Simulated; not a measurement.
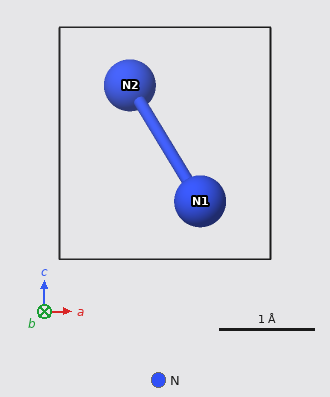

The input geometry (ball-and-stick view of the cell of the calculation, along the b axis; atoms are numbered from 1 in the order of the input). Near neighbours in the crystal (not all of them lie inside the picture): N has 6 N at 1.92 Å.

## Single-point calculation, with input and output: N

N (2 atoms in the cell), computed with DFT, r2SCAN, PAW with the program's default frozen-core files, scalar-relativistic; levels and slopes on a fine mesh, independent-particle optical spectra, no spin polarisation.

The structure derives from a Materials Project entry. It belongs to a series of runs on one base structure; here: PAW files in place of LAPW. Figures and captions count atoms from 1; the log counts them from 0 in places.

## The program's output
```
Engine: dft, x86_64-unknown-linux-gnu
Pseudopotentials: kind: paw
Pseudopotential: N, paw, valence charge 5, recommended cutoff 500 eV (meta_gga), N.paw
Functional definition: r2SCAN
  parameter k0 = 0.174
  parameter k1 = 0.065
  parameter a1 = 4.9479
  exchange = r2scan_x(k0 = k0, k1 = k1, a1 = a1)
  correlation = r2scan_c
Crystal: 2 atoms, lattice volume = 13.894 Å³
Basis set: ecut = 500 eV, 369 PW (Γ), exchange–correlation on 80×80×72 points (64 copies of the dense FFT grid, shifted against one another)
Bands: 9, of which v1, the nominal top of the filled ones, is band 5 counted from 1 (4 counted from 0)
Symmetry: 24 space group operations
Space group: P63/mmc (ITA 194), of the structure as read, at distance tolerance 2.4e-5 Å
k-points: 192 of 2744
Non-local potential: N, projectors of the file, l = 0: 2, l = 1: 2, l = 2: 1
PAW form: soft (Blöchl's): semilocal exchange-correlation on the pseudo side does not see the compensation charge
PAW frozen core: N, regenerated for the run's functional (the file was generated under x = pbe(κ = 0.804, μ = 0.2195149727645171), c = pbe(β = 0.06672455060314922))
PAW one-centre angular grid: N, 302 points (default); XC on 160 Gauss nodes
Initial density: superposition of atomic densities (neutral atoms: chi_scale 0, normalization atom), corrected by the library's trained network
Initial wavefunctions: pseudopotential atomic-orbital guess
Functional: x = r2scan, c = r2scan; τ floored in thin density (d = 2e-4 eV/Å³)
SCF iter   1: F=—  HF=-761.885816 eV  |F-HF|=—  |Δ(HF+E_count)|=         —  Δρ=1.52e-2  dr2=1.10e-2  dr2_τ=1.35e-2  ethr=1.77e-3  ⟨swp⟩=5.2  Hψ=10496  notcnv=0
preconditioner: auto → none  [metal: Δε(μ)=0.046 eV  Ē_g=15.854 eV  σ=0.100 eV  W_gap=0.11  n_scr=2 (ndim 8)  ℏωp=31.5 eV  f_vac=0.000  D(μ)=0.69/eV (n_scr^D=8)  sad-step TF]
SCF iter   2: F=—  HF=-761.915251 eV  |F-HF|=—  |Δ(HF+E_count)|=   2.94e-2  Δρ=7.51e-3  dr2=2.26e-3  dr2_τ=2.26e-4  ethr=1.10e-4  ⟨swp⟩=3.0  Hψ=4907  notcnv=0
SCF iter   3: F=—  HF=-761.915458 eV  |F-HF|=—  |Δ(HF+E_count)|=   2.07e-4  Δρ=1.19e-3  dr2=7.30e-5  dr2_τ=8.32e-6  ethr=2.26e-5  ⟨swp⟩=2.2  Hψ=2685  notcnv=0
SCF iter   4: F=—  HF=-761.915460 eV  |F-HF|=—  |Δ(HF+E_count)|=   2.14e-6  Δρ=1.47e-4  dr2=1.55e-6  dr2_τ=1.35e-7  ethr=7.30e-7  ⟨swp⟩=2.5  Hψ=2572  notcnv=0
SCF iter   5: F=—  HF=-761.915464 eV  |F-HF|=—  |Δ(HF+E_count)|=   3.66e-6  Δρ=6.42e-6  dr2=1.46e-9  dr2_τ=3.71e-10  ethr=1.55e-8  ⟨swp⟩=2.2  Hψ=2446  notcnv=0
SCF iter   6: F=—  HF=-761.915464 eV  |F-HF|=—  |Δ(HF+E_count)|=   1.67e-9  Δρ=1.57e-6  dr2=1.66e-10  dr2_τ=1.16e-11  ethr=1.46e-11  ⟨swp⟩=2.2  Hψ=2698  notcnv=0
SCF iter   7: F=-761.915464 eV  HF=-761.915464 eV  |F-HF|=0.00e0  |Δ(HF+E_count)|=  2.10e-11  Δρ=9.59e-8  dr2=6.48e-13  dr2_τ=1.53e-13  ethr=1.00e-12  ⟨swp⟩=3.8  Hψ=7458  notcnv=0
SCF 1 converged in 7 iterations: F = -761.915464 eV  dr2 = 6.48e-13
  greatest PAW one-centre occupation: 0.864 electrons in one spin orbital (limit 2), on the N atom at site 1 (counted from 0), in its partial waves of l = 0
NSCF: frozen V_eff on 793 k-points
Optics k sum: 0 of 793 k-points
Optics k sum: 40 of 793 k-points
Optics k sum: 80 of 793 k-points
Optics k sum: 119 of 793 k-points
Optics k sum: 159 of 793 k-points
Optics k sum: 199 of 793 k-points
Optics k sum: 238 of 793 k-points
Optics k sum: 278 of 793 k-points
Optics k sum: 318 of 793 k-points
Optics k sum: 357 of 793 k-points
Optics k sum: 397 of 793 k-points
Optics k sum: 437 of 793 k-points
Optics k sum: 476 of 793 k-points
Optics k sum: 516 of 793 k-points
Optics k sum: 556 of 793 k-points
Optics k sum: 595 of 793 k-points
Optics k sum: 635 of 793 k-points
Optics k sum: 675 of 793 k-points
Optics k sum: 714 of 793 k-points
Optics k sum: 754 of 793 k-points
Optics k sum: 793 of 793 k-points
Optics k sum: 0 of 793 k-points
Optics k sum: 40 of 793 k-points
Optics k sum: 80 of 793 k-points
Optics k sum: 119 of 793 k-points
Optics k sum: 159 of 793 k-points
Optics k sum: 199 of 793 k-points
Optics k sum: 238 of 793 k-points
Optics k sum: 278 of 793 k-points
Optics k sum: 318 of 793 k-points
Optics k sum: 357 of 793 k-points
Optics k sum: 397 of 793 k-points
Optics k sum: 437 of 793 k-points
Optics k sum: 476 of 793 k-points
Optics k sum: 516 of 793 k-points
Optics k sum: 556 of 793 k-points
Optics k sum: 595 of 793 k-points
Optics k sum: 635 of 793 k-points
Optics k sum: 675 of 793 k-points
Optics k sum: 714 of 793 k-points
Optics k sum: 754 of 793 k-points
Optics k sum: 793 of 793 k-points
NSCF: frozen V_eff on 793 k-points
WARN: output.optics: on 1 of the rows wanted, those up to 20.000 eV, the energy-loss function is not bounded in the bands left out, and is left empty along some axis. In full: what the bands over the 17 summed would add to eps1, eps2 and the energy-loss function is held between a lower and an upper bound (9 Lanczos steps). eps1, eps2 and their loss function (loss_summed_bands) are given on every row as the summed bands alone make them. Along an axis, on a row where the two bounds hold the loss function to about 1 % of the greater of itself and 0.5 % of |1/eps|, its cell (loss_completed) is given, with the completed eps1 and eps2 that it is formed of (a cell that is left empty reads nan in the table and null in the record). The two bounds hold it so along every axis on 99 of the 100 rows up to 20.000 eV; on the other 1, the lowest at 14.800 eV, those cells are left empty along some axis; the steps ended with no row wanted left that a further step could bound, as where the summed bands' own error is too great, or, of a sum inside the cells of its k-points, where these part, or are assumed to part, too far in what the bands left out add (a denser output.optics.nscf_kmesh narrows that). The run works to bound the rows up to 20.000 eV and no higher ones: a peak of the loss function over that energy may be left empty with no warning. To have the run work for it, set output.optics.bands.spectra_wanted_up_to to a higher energy. perfect_screening_sum, loss_f_sum_n_eff and, beside carriers, perfect_screening_limit are those of loss_summed_bands: over the bounded function the two sums would run over rows that are not all bounded, and lack what the bands left out lay past the top of the energy grid. Bounded is said of the bands left out alone, which are those that the basis at basis.ecutwfc holds: it says nothing of that cutoff, of the k-point mesh, of what the sum inside its cells errs by (eps2_relative_error), of the factors of all_electron_strengths, nor of how far the SCF is converged. The bands left out are taken at the k-points, and what their mean over the points' cells stands off that by is in neither bound: the run's estimate of it, which the test of a row counts in, is 0.20 % of |eps| at the most among the values given; where the mean stood off by over 0.5 % the points' spread read 0.1 to 3 times that
SCF converged after 7 iterations
Free energy (F): -761.915464 eV
Harris-Foulkes:  -761.915464 eV  (|F-HF|=0.00e0)
Internal energy: -761.893099 eV  (E = F + TS)
E sigma→0 (E₀):  -761.904281 eV
Entropy (-TS):   -0.022365 eV (-11.182 meV/atom)
Fermi energy:    9.559475 eV
--- Per-component energies (eV) ---
  E_band       = 7.414433
  E_kinetic    = 243.464734
  E_local      = -251.799455  (includes V_loc(G=0)·N_el)
  E_nonlocal   = 93.605771
  E_hartree    = 54.886604
  E_xc         = -114.869225
  E_vxc        = -164.118589  (∫ρ·V_xc dr)
  E_paw        = -253.312913  (= ΣΔE_a)
  E_vpaw       = -33.541958  (= ΣTr[D̂ρ^β])
  E_aug_tail   = 0.000028  (compensation charges beyond the density's cutoff)
  E_vtau       = 10.030705  (kinetic-family band-sum trace: ∫τ·v_τ [+ j·A + Jᵃ·Aᵃ] dr)
  E_ewald      = -533.809514
  E_core_change = -0.059129  (= ΣΔE_core)
  E_smearing   = -0.022365  (= −TS)
  E_closure    = 0.000000  (closes the sum)
  Σ components = -761.915464   (vs F -761.915464, Δ=0.00e0)
--- Forces (eV/Å), atoms counted from 1 ---
  atom   1  N     -0.00000000    -0.00000000     0.00000000
  atom   2  N      0.00000000     0.00000000     0.00000000
  max |Σ_I F_I| component: 5.55e-17 eV/Å
--- Stress (GPa, compression-positive) ---
        0.034584       0.000000       0.000000
        0.000000       0.034584       0.000000
        0.000000       0.000000       0.005495
  P = ⅓ Tr σ = 0.0249 GPa (0.249 kbar)
--- Band table (eV; the first three rows and the last of 192) ---
  k-point 0: bands = ["-13.2987", "2.9709", "4.9433", "6.8910", "6.8910", "12.4057", "12.4057", "15.9173", "25.1947"]
  k-point 1: bands = ["-13.1910", "2.0203", "5.6918", "6.9693", "6.9693", "12.3700", "12.3700", "15.7803", "25.6177"]
  k-point 2: bands = ["-12.8687", "0.3598", "6.7940", "7.2009", "7.2009", "12.2552", "12.2552", "15.3872", "26.8121"]
  k-point 191: bands = ["-3.9848", "-3.9848", "0.9949", "0.9949", "5.9104", "5.9104", "15.6524", "15.6524", "30.8524"]
--- Fermi surface from the table of eigenstates, both spin states counted (twice the sheets' area in a run without spin) ---
  How far the three rows differ hints at the mesh's error and does not bound it.
  reading                E - E_F (eV)   area (Å⁻²)  resistivity times mean free path along x, y, z (Ω·m²), under one mean free path over the surface
  by tetrahedra               -0.0387       79.195  7.7511e-16  7.7511e-16  1.9263e-16
  by the states' slopes       -0.0129       78.971  7.9139e-16  7.9139e-16  1.9149e-16
  on every second point       -0.0979       78.317  6.5630e-16  6.5630e-16  2.1562e-16
```

This output came from the following input.

## Input
```yaml
crystal:
  lattice:
    - [2.56344081183, 0.0, 0.0]
    - [-1.28172040591, 2.22000486414, 0.0]
    - [0.0, 0.0, 2.44145704047]
  atoms:
    - { symbol: "N", position: [0.666666666667, 0.333333333333, 0.25] }
    - { symbol: "N", position: [0.333333333333, 0.666666666667, 0.75] }
kpoints:
  mp_grid: { grid: [14, 14, 14] }
scf:
  occupations: { method: fermi_dirac, width: 0.1 }
hamiltonian:
  xc: r2scan
  pseudopotentials: { kind: paw }
output:
  forces: true
  stress: true
  eigenvalues: true
  eigenstates:
    nscf_kmesh: { grid: [24, 24, 24] }
    de_dk: true
    e_range: [-14, 14]
  optics:
    e_range: [0, 20]
    de: 0.2
    sigma: 0.25
    bands: { spectra_wanted_up_to: 20 }
    nscf_kmesh: { grid: [24, 24, 24] }
    drude_damping: 0.05
checkpoint:
  write: ck
  write_wavefunctions: false
```

Run as:
```bash
dft run input.yaml --threads 1 --pin off --max-ram 3072MiB --backend cpu --events-out ev --progress --plain --runs-dir out
```

## Key numbers

```tsv
quantity	value
outcome	converged
space group (tolerance 0.01 Å)	P6₃/mmc (194)
electrons treated	10
free energy	−761.9155 eV
Fermi energy	9.559 eV
pressure	0.02 GPa
largest force (length of the vector)	under 0.001 eV/Å
hardware	1 thread of Intel Xeon (Granite Rapids), 64 GiB of memory available, shared host
wall time	76 s
peak memory	1 GiB
```

## Notes

Notes on the run: the optical spectrum is taken on partly filled bands.
